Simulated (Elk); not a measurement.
## Optical response of Te2Pt (Moncheite)

Aim: the dielectric function of Te2Pt (Moncheite), and the optical constants that follow from it. The cell comes from an older database entry, whose edges can differ from later determinations, mostly by under a per cent.

Main program and level: Elk 11.2.3 (patched build); DFT, PBE, all-electron APW+lo, Dirac cores, scalar-relativistic bands, independent-particle optical response without local fields.

The database entry behind the starting cell differs from later determinations by our own check (about 0.4 % short, ideal inner coordinate), so it need not match the best structure at ambient conditions.

## Step 1: Starting point

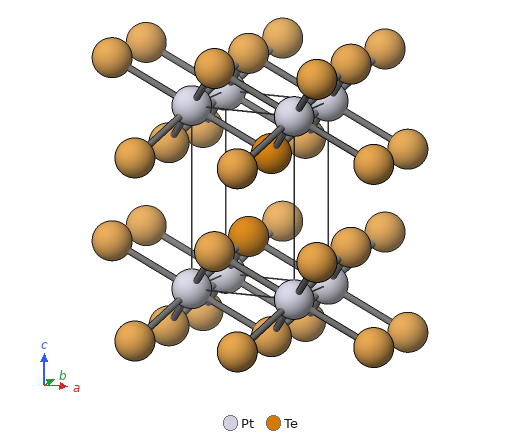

Start, viewed slightly off an axis; platinum light grey, tellurium orange. Some periodic images of atoms are drawn too.

Structure file:

```cif
data_structure
_symmetry_space_group_name_H-M 'P 1'
_symmetry_Int_Tables_number 1
_cell_length_a 4.0100
_cell_length_b 4.0100
_cell_length_c 5.2010
_cell_angle_alpha 90.000
_cell_angle_beta 90.000
_cell_angle_gamma 120.000
_cell_volume 72.43
loop_
_atom_site_label
_atom_site_type_symbol
_atom_site_fract_x
_atom_site_fract_y
_atom_site_fract_z
_atom_site_occupancy
Pt1 Pt 0.00000 0.00000 0.00000 1
Te2 Te 0.66667 0.33333 0.75000 1
Te3 Te 0.33333 0.66667 0.25000 1
```

## Step 2: Ground state

First the ground state: is it a metal or has it a gap?

This step: DFT, PBE, all-electron APW+lo, Dirac cores, scalar-relativistic bands, ground state (Elk 11.2.3 (patched build)).

The input, elk.in:

```
tasks
  0
  120

xctype
  20

nempty
  8

lorbcnd
  .true.

rgkmax
  7.0

swidth
  0.0018375

maxscl
  100

epsengy
  1e-05

sppath
  './'

avec
  7.577801759776 0.000000000000 0.000000000000
  -3.788900879888 6.562568828808 0.000000000000
  0.000000000000 0.000000000000 9.828465574179

atoms
  2
  'Pt.in'
  1
  0.000000000000 0.000000000000 0.000000000000   0.000 0.000 0.000
  'Te.in'
  2
  0.666666666667 0.333333333333 0.750000000000   0.000 0.000 0.000
  0.333333333333 0.666666666667 0.250000000000   0.000 0.000 0.000

ngridk
  6 6 4

vkloff
  0.2500 0.5000 0.6250
```

Launch:

```
> OMP_NUM_THREADS=2 elk
```

Numbers of over 12 decimals in the logs are rounded to 6 here.

The log of the run:

```text
┌─────────────────────────┐
│ Elk code version 11.2.3 │
└─────────────────────────┘

All units are atomic (Hartree, Bohr, etc.)

┌─────────────────────────────────────────────────┐
│ Ground-state run starting from atomic densities │
└─────────────────────────────────────────────────┘

Lattice vectors :
   7.577801760       0.000000000       0.000000000
  -3.788900880       6.562568829       0.000000000
   0.000000000       0.000000000       9.828465574

Reciprocal lattice vectors :
  0.8291567273      0.4787138597      -0.000000000
   0.000000000      0.9574277194       0.000000000
   0.000000000      -0.000000000      0.6392844600

Unit cell volume      :    488.7680757
Brillouin zone volume :   0.5075008491

Muffin-tin inner radius fraction :   0.1000000000E-01

Nuclei treated as point charges

Species : 1 (Pt)
 parameters loaded from : Pt.in
 name : platinum
 nuclear charge    :   -78.00000000
 electronic charge :    78.00000000
 atomic mass :    355605.4401
 muffin-tin radius :    2.575903046
 number of radial points in muffin-tin :   1393
 inner part over the whole radius :   0.9948863913E-02
 number on inner part of muffin-tin    :    998
 approximate nuclear radius :   0.1029052813E-03
 number of mesh points to nuclear radius :    525
 atomic positions (lattice), magnetic fields (Cartesian) :
  1 :   0.00000000  0.00000000  0.00000000    0.00000000  0.00000000  0.00000000

Species : 2 (Te)
 parameters loaded from : Te.in
 name : tellurium
 nuclear charge    :   -52.00000000
 electronic charge :    52.00000000
 atomic mass :    232600.5708
 muffin-tin radius :    2.391909971
 number of radial points in muffin-tin :   1193
 inner part over the whole radius :   0.9963624228E-02
 number on inner part of muffin-tin    :    849
 approximate nuclear radius :   0.8944870508E-04
 number of mesh points to nuclear radius :    432
 atomic positions (lattice), magnetic fields (Cartesian) :
  1 :  -0.33333333  0.33333333 -0.25000000    0.00000000  0.00000000  0.00000000
  2 :   0.33333333 -0.33333333  0.25000000    0.00000000  0.00000000  0.00000000

Total number of atoms per unit cell :    3
Total muffin-tin volume :    186.2385509
 ratio of muffin-tin to unit cell volume :   0.3810366515

Spin treatment :
 spin-unpolarised

Number of Bravais lattice symmetries :   24
Number of crystal symmetries         :   12
Crystal has inversion symmetry
Real symmetric eigensolver will be used

k-point grid :      6     6     4
k-point offset :   0.2500000000      0.5000000000      0.6250000000
k-point set is reduced with full crystal symmetry group
Total number of k-points :      144

Muffin-tin radius times maximum |G+k| :    7.000000000
 using average radius
Maximum |G+k| for APW functions       :    2.853368263
Maximum (1/2)|G+k|²                   :    4.070855222
Maximum |G| for potential and density :    12.00000000
Constant for pseudocharge density :    8
 order of it for each species :   15  15
 order of it for pair densities of each species (exact exchange by exxq0 0: 15) :   11   9
Radial integration step length :    1

G-vector grid sizes :     30    30    40
Number of G-vectors :    14287

Maximum angular momentum used for
 APW functions            :    8
 outer part of muffin-tin :    6
 inner part of muffin-tin :    2

Total nuclear charge    :   -182.0000000
Total core charge       :    120.0000000
Total valence charge    :    62.00000000
Total excess charge     :    0.000000000
Total electronic charge :    182.0000000

Effective Wigner radius, rₛ :   0.8622786071

Number of empty states         :     24
Total number of valence states :     56
Total number of core states    :    120

Conduction state local-orbitals added automatically
Third-order local-orbitals added for an l without core states : F
Total number of local-orbitals :    208

Exchange-correlation functional :     20     0     0
 Perdew-Burke-Ernzerhof, Phys. Rev. Lett. 77, 3865 (1996)
 gradient requirement :    1
 generalised gradient approximation (GGA)

Smearing type :    3
 Fermi-Dirac
Smearing width :   0.1837500000E-02
Effective electronic temperature (K) :    580.2366081

Mixing type :    3
 Broyden mixing, J. Phys. A: Math. Gen. 17, L317 (1984)

Kohn-Sham potential initialised from atomic data

┌──────────────────────────────┐
│ Self-consistent loop started │
└──────────────────────────────┘

┌─────────────────┐
│ Loop number : 1 │
└─────────────────┘

Energies :
 Fermi                       :     0.196785
 sum of occupied eigenvalues :     -19605.605426424
 electron kinetic            :      35478.243252808
 core electron kinetic       :      34326.631562664
 Coulomb                     :     -66810.416361830
 Coulomb potential           :     -54159.184779301
 nuclear-nuclear             :     -2776.0123202778
 electron-nuclear            :     -73965.783694246
 Hartree                     :      9931.3796526943
 Madelung                    :     -39730.823972179
 xc potential                :     -924.66389993047
 exchange                    :     -698.86110397988
 correlation                 :     -10.461620475524
 electron entropic           :    -0.32533775632714E-03
 total energy                :     -32041.496158815

Density of states at Fermi energy :    29.29092311
 (states/Hartree/unit cell)

Estimated indirect band gap :   0.6613943225E-03
 from k-point 140 to k-point 109
Estimated direct band gap   :   0.1677762516E-01
 at k-point 26

Charges :
 core                        :    120.0000000
 valence                     :    62.00000000
 interstitial                :    6.730034165
 muffin-tins (core leakage)
  species : 1 (Pt)
   atom 1                    :    76.56441128     (  0.5665021635E-03)
  species : 2 (Te)
   atom 1                    :    49.35277728     (  0.1305942875E-02)
   atom 2                    :    49.35277728     (  0.1305942875E-02)
 total in muffin-tins        :    175.2699658
 total calculated charge     :    181.9957795
 total charge                :    182.0000000
 error                       :   0.4220450751E-02

┌─────────────────┐
│ Loop number : 2 │
└─────────────────┘

Energies :
 Fermi                       :     0.197469
 sum of occupied eigenvalues :     -19605.618105306
 electron kinetic            :      35477.896536931
 core electron kinetic       :      34326.223570211
 Coulomb                     :     -66810.704929423
 Coulomb potential           :     -54158.642450913
 nuclear-nuclear             :     -2776.0123202778
 electron-nuclear            :     -73966.916620279
 Hartree                     :      9932.2240111340
 Madelung                    :     -39731.383703966
 xc potential                :     -924.87219132359
 exchange                    :     -698.87839242884
 correlation                 :     -10.461774825072
 electron entropic           :    -0.33263837321175E-03
 total energy                :     -32042.148892384

Density of states at Fermi energy :    29.97686069
 (states/Hartree/unit cell)

Estimated indirect band gap :   0.7439925983E-03
 from k-point 122 to k-point 140
Estimated direct band gap   :   0.1637029771E-01
 at k-point 26

Charges :
 core                        :    120.0000000
 valence                     :    62.00000000
 interstitial                :    6.719245469
 muffin-tins (core leakage)
  species : 1 (Pt)
   atom 1                    :    76.58339903     (  0.5649987436E-03)
  species : 2 (Te)
   atom 1                    :    49.34867775     (  0.1305680519E-02)
   atom 2                    :    49.34867775     (  0.1305680519E-02)
 total in muffin-tins        :    175.2807545
 total calculated charge     :    181.9957758
 total charge                :    182.0000000
 error                       :   0.4224195350E-02

RMS change in Kohn-Sham potential (target) :   0.2148115355     (  0.1000000000E-05)
Absolute change in total energy (target)   :   0.6527335693     (  0.1000000000E-04)

[... 14 loops left out ...]

┌──────────────────┐
│ Loop number : 17 │
└──────────────────┘

Energies :
 Fermi                       :     0.322084
 sum of occupied eigenvalues :     -19586.617886749
 electron kinetic            :      35486.132199465
 core electron kinetic       :      34326.039672265
 Coulomb                     :     -66816.889866444
 Coulomb potential           :     -54145.027523807
 nuclear-nuclear             :     -2776.0123202778
 electron-nuclear            :     -73993.050203717
 Hartree                     :      9952.1726575500
 Madelung                    :     -39744.376104541
 xc potential                :     -927.72256240734
 exchange                    :     -699.32102633840
 correlation                 :     -10.463606264005
 electron entropic           :    -0.44122358323272E-03
 total energy                :     -32040.542740805

Density of states at Fermi energy :    40.26736089
 (states/Hartree/unit cell)

Estimated indirect band gap :   0.2371740427E-03
 from k-point 125 to k-point 6
Estimated direct band gap   :   0.1257291134E-01
 at k-point 131

Charges :
 core                        :    120.0000000
 valence                     :    62.00000000
 interstitial                :    6.403955337
 muffin-tins (core leakage)
  species : 1 (Pt)
   atom 1                    :    76.94567201     (  0.5173452955E-03)
  species : 2 (Te)
   atom 1                    :    49.32518633     (  0.1276577869E-02)
   atom 2                    :    49.32518633     (  0.1276577869E-02)
 total in muffin-tins        :    175.5960447
 total calculated charge     :    181.9957487
 total charge                :    182.0000000
 error                       :   0.4251305191E-02

RMS change in Kohn-Sham potential (target) :   0.5590694693E-07 (  0.1000000000E-05)
Absolute change in total energy (target)   :   0.4441364581E-05 (  0.1000000000E-04)

Convergence targets achieved

┌──────────────────┐
│ Loop number : 18 │
└──────────────────┘

Energies :
 Fermi                       :     0.322084
 sum of occupied eigenvalues :     -19586.617885858
 electron kinetic            :      35486.132199769
 core electron kinetic       :      34326.039673138
 Coulomb                     :     -66816.889866251
 Coulomb potential           :     -54145.027526115
 nuclear-nuclear             :     -2776.0123202778
 electron-nuclear            :     -73993.050200889
 Hartree                     :      9952.1726549154
 Madelung                    :     -39744.376103194
 xc potential                :     -927.72255951156
 exchange                    :     -699.32102629159
 correlation                 :     -10.463606264511
 electron entropic           :    -0.44122357818171E-03
 total energy                :     -32040.542740262

Density of states at Fermi energy :    40.26736040
 (states/Hartree/unit cell)

Estimated indirect band gap :   0.2371739025E-03
 from k-point 125 to k-point 6
Estimated direct band gap   :   0.1257291132E-01
 at k-point 131

Charges :
 core                        :    120.0000000
 valence                     :    62.00000000
 interstitial                :    6.403955379
 muffin-tins (core leakage)
  species : 1 (Pt)
   atom 1                    :    76.94567196     (  0.5173453069E-03)
  species : 2 (Te)
   atom 1                    :    49.32518633     (  0.1276577870E-02)
   atom 2                    :    49.32518633     (  0.1276577870E-02)
 total in muffin-tins        :    175.5960446
 total calculated charge     :    181.9957487
 total charge                :    182.0000000
 error                       :   0.4251305222E-02

┌──────────────────────────────┐
│ Self-consistent loop stopped │
└──────────────────────────────┘

Warning : core states of species 1 leak from the muffin-tin :   0.5173453069E-03

Warning : core states of species 2 leak from the muffin-tin :   0.1276577870E-02

Wrote STATE.OUT
```

Run time: 2.3 min. Hardware: 2 threads of AMD EPYC 7R43, shared host; peak memory 0.16 GiB.

This step gave:

| Quantity | Value |
| --- | --- |
| total energy | -32041 Ha |
| Fermi energy | 8.764 eV |
| DOS at the Fermi level | 1.480 states/eV/cell |

There are states at the Fermi level within the smearing, so the occupations stay smeared and the carriers get a Drude term.

## Step 3: Independent particles

With the density converged, the vertical transitions are summed over the zone.

This step: DFT, PBE, all-electron APW+lo, Dirac cores, scalar-relativistic bands, independent-particle optical response without local fields (Elk 11.2.3 (patched build)).

elk.in, as its differences from that of step 2:

```diff
@@ -1,4 +1,10 @@
 tasks
-  0
-  120
+  121
+
+optcomp
+  1 1
+  3 3
+
+intraband
+  .true.
 
@@ -17,9 +23,7 @@
 swidth
-  0.0018375
+  0.0055124
 
-maxscl
-  100
-
-epsengy
-  1e-05
+wplot
+  400 100 0
+  0.0 1.10248
```

Launch:

```
> OMP_NUM_THREADS=2 elk
```

The log of the run:

```text
┌─────────────────────────────────┐
│ Elk code version 11.2.3 started │
└─────────────────────────────────┘

Info(readinput): the functional depends on the density's gradient
 muffin-tin radial points multiplied by    2.00000
 (not where nrmtscf is given)

┌────────────────────┐
│ Current task : 121 │
└────────────────────┘
Info(checkmt): changed muffin-tin radius of species 1 (Pt) from   2.8000 to   2.5759
Info(checkmt): changed muffin-tin radius of species 2 (Te) from   2.6000 to   2.3919

Info(dielectric):
 dielectric tensor written to EPSILON_ij.OUT
 optical conductivity written to SIGMA_ij.OUT
 plasma frequency written to PLASMA_ij.OUT
 for components
  i = 1, j = 1
  i = 3, j = 3

┌──────────────────┐
│ Elk code stopped │
└──────────────────┘
```

Wall time 3.4 s (2 threads); peak memory 0.04 GiB; 8 s of CPU time.

Read-outs, printed or worked out from the files:

* Drude plasma energy, first axis: 4.716 eV

The Im ε has structure finer than the step of the table below, so its rows give means over 2 eV, whole bins alone (the curve runs from 0.3 to 20.6 eV). Peaks (eV: height): E ∥ z 2.1: 25.8.

Sum at mesh points, not converged in k. Im ε against photon energy; means over each step:

```tsv
photon energy (eV)	E ∥ x	E ∥ z
2	25.9	20.6
4	7.93	8.44
6	6.83	5.55
8	4.18	3.82
10	3.35	3.60
12	2.16	2.34
14	1.39	1.71
16	0.950	1.17
18	0.625	0.786
```

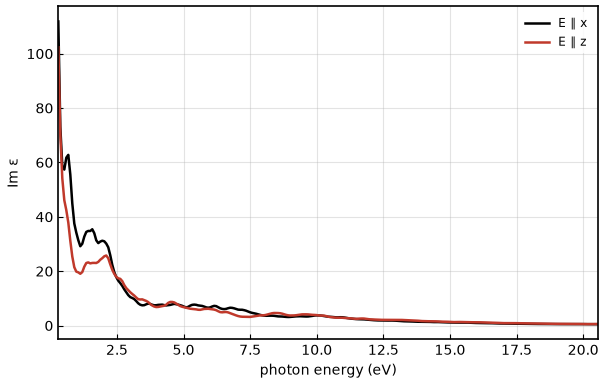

Im ε, plotted against photon energy.

Values under 1 per cm are given as 1; sum at mesh points, not converged in k. Absorption coefficient against photon energy:

```tsv
photon energy (eV)	E ∥ x (1/cm)	E ∥ z (1/cm)
2.02	8.6e5	6.8e5
3.98	8.3e5	8.0e5
6.00	1.2e6	1.2e6
8.03	1.4e6	1.0e6
9.97	1.6e6	1.6e6
12.00	1.7e6	1.6e6
14.03	1.6e6	1.6e6
15.97	1.5e6	1.6e6
18.00	1.3e6	1.4e6
20.02	1.1e6	1.2e6
```

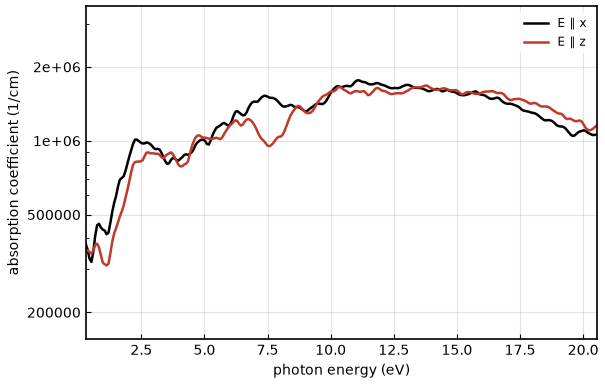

Absorption coefficient, plotted against photon energy.

The reflectivity at normal incidence has structure finer than the step of the table below, so its rows give means over 1 eV, whole bins alone (the curve runs from 0.3 to 20.6 eV). Peaks (eV: height): E ∥ x 2.3: 66.8, 7.4: 45.2, 11.2: 41.0; E ∥ z 2.2: 58.2, 4.7: 42.8, 6.3: 39.9, 10.4: 36.5.

Sum at mesh points, not converged in k. Table of reflectivity at normal incidence by photon energy; means over each step:

```tsv
photon energy (eV)	E ∥ x (%)	E ∥ z (%)
1	64.8	59.5
2	63.3	54.9
3	58.5	52.8
4	41.3	40.9
5	38.5	40.2
6	39.7	37.6
7	41.9	34.3
8	41.6	25.1
9	33.8	29.8
10	34.0	33.6
11	39.1	34.0
12	39.8	32.7
13	38.3	30.9
14	37.3	32.7
15	36.1	31.8
16	36.3	30.8
17	35.4	31.5
18	32.0	29.8
19	27.5	27.9
20	22.0	23.4
```

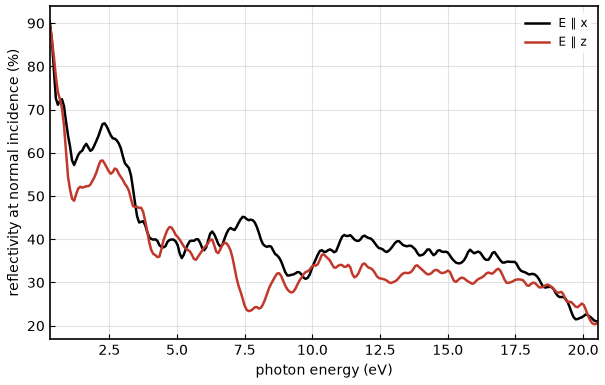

Reflectivity at normal incidence against photon energy.

Sum at mesh points, not converged in k. Table of loss function −Im 1/ε at q → 0 by energy loss; read off at these points:

```tsv
energy loss (eV)	E ∥ x	E ∥ z
2	0.0318	0.0387
4	0.131	0.144
6	0.148	0.160
8	0.213	0.260
10	0.252	0.246
12	0.333	0.368
14	0.508	0.488
16	0.716	0.682
18	1.28	1.05
20	1.86	1.77
```

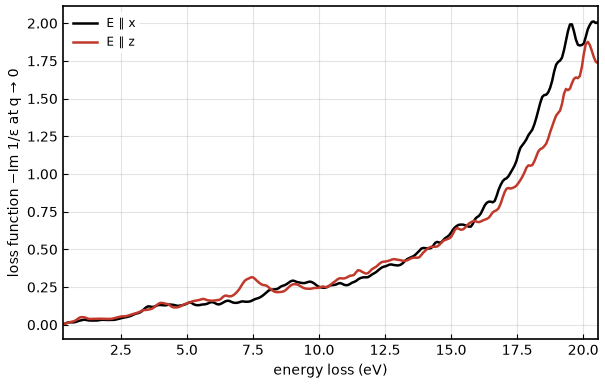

Loss function −Im 1/ε at q → 0 against energy loss.

At chosen wavelengths:

```tsv
wavelength (nm)	n x	k x	R (%) x	1/α x	n z	k z	R (%) z	1/α z
1064	4.18	3.552	57.7	24 nm	3.66	2.652	49.1	32 nm
532	2.59	4.277	66.8	9.9 nm	2.93	3.481	57.5	12 nm
450	1.94	3.514	63.0	10 nm	2.38	3.210	56.2	11 nm
405	1.71	2.983	57.9	11 nm	2.05	2.854	53.0	11 nm
365	1.54	2.462	50.7	12 nm	1.93	2.482	47.6	12 nm
248	1.78	1.981	38.9	10.0 nm	1.67	2.033	40.7	9.7 nm
193	1.56	1.982	40.4	7.7 nm	1.37	1.781	37.6	8.6 nm
```

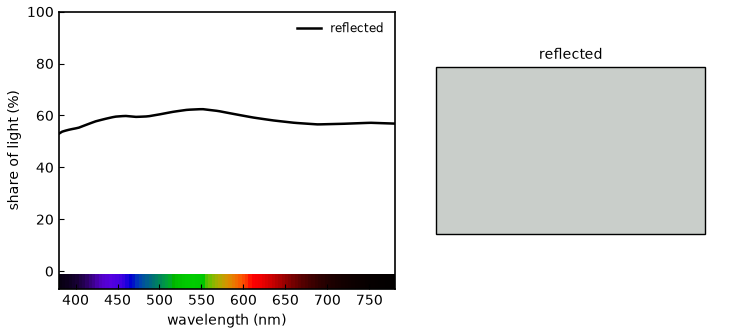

Light reflected across the visible range, with the colour that it makes of daylight (sRGB).

In reflection the computed colour is light grey: x = 0.312, y = 0.335, luminous reflectivity 61 %.

## Step 4: Results

| Quantity | Value |
| --- | --- |
| Drude plasma energy, first axis | 4.72 eV |

At this level (PBE, independent particles) Te2Pt is a metal with a Drude plasma energy of 4.7 eV along x and 4.4 eV along z. The mesh is too coarse to trust the carriers' weight, the reflectivity or the colour to better than tens of per cent. Along x the bare Drude plasma energy is 4.7 eV; Re ε first rises through zero at 1.08 eV, far lower, because interband transitions screen the carriers. Im ε is 31 there, so the loss peak at that energy is weak. In reflection the computed colour is light grey: x = 0.312, y = 0.335, luminous reflectivity 61 %. The carriers' damping of 0.15 eV is typed, not computed; at 0.8 eV the carriers give 13 % of Im ε along the first axis; the rest comes from the sum over bands, which at low energy also holds close bands and the noise of the mesh. Spin-orbit coupling is left out although heavy atoms are present. The curves end at 21 eV, about where the summed bands run out. The sum runs over mesh points 0.30 Å⁻¹ apart with no interpolation, so peaks are partly noise of the mesh, and the Drude plasma energy, a sum over the Fermi surface, isn't converged.

[Machine, clock and banner lines and Python warnings are left out of the logs.]

[Logs are printed without paths, hosts, clocks, repeated set-up lines and the standing remarks that a program may print on its own settings, such as how far it seeks lower states.]

[Hosts, paths, dates, database ids (printed as entryN), source tags and the programs' standing remarks are cut or masked in the printed files.]
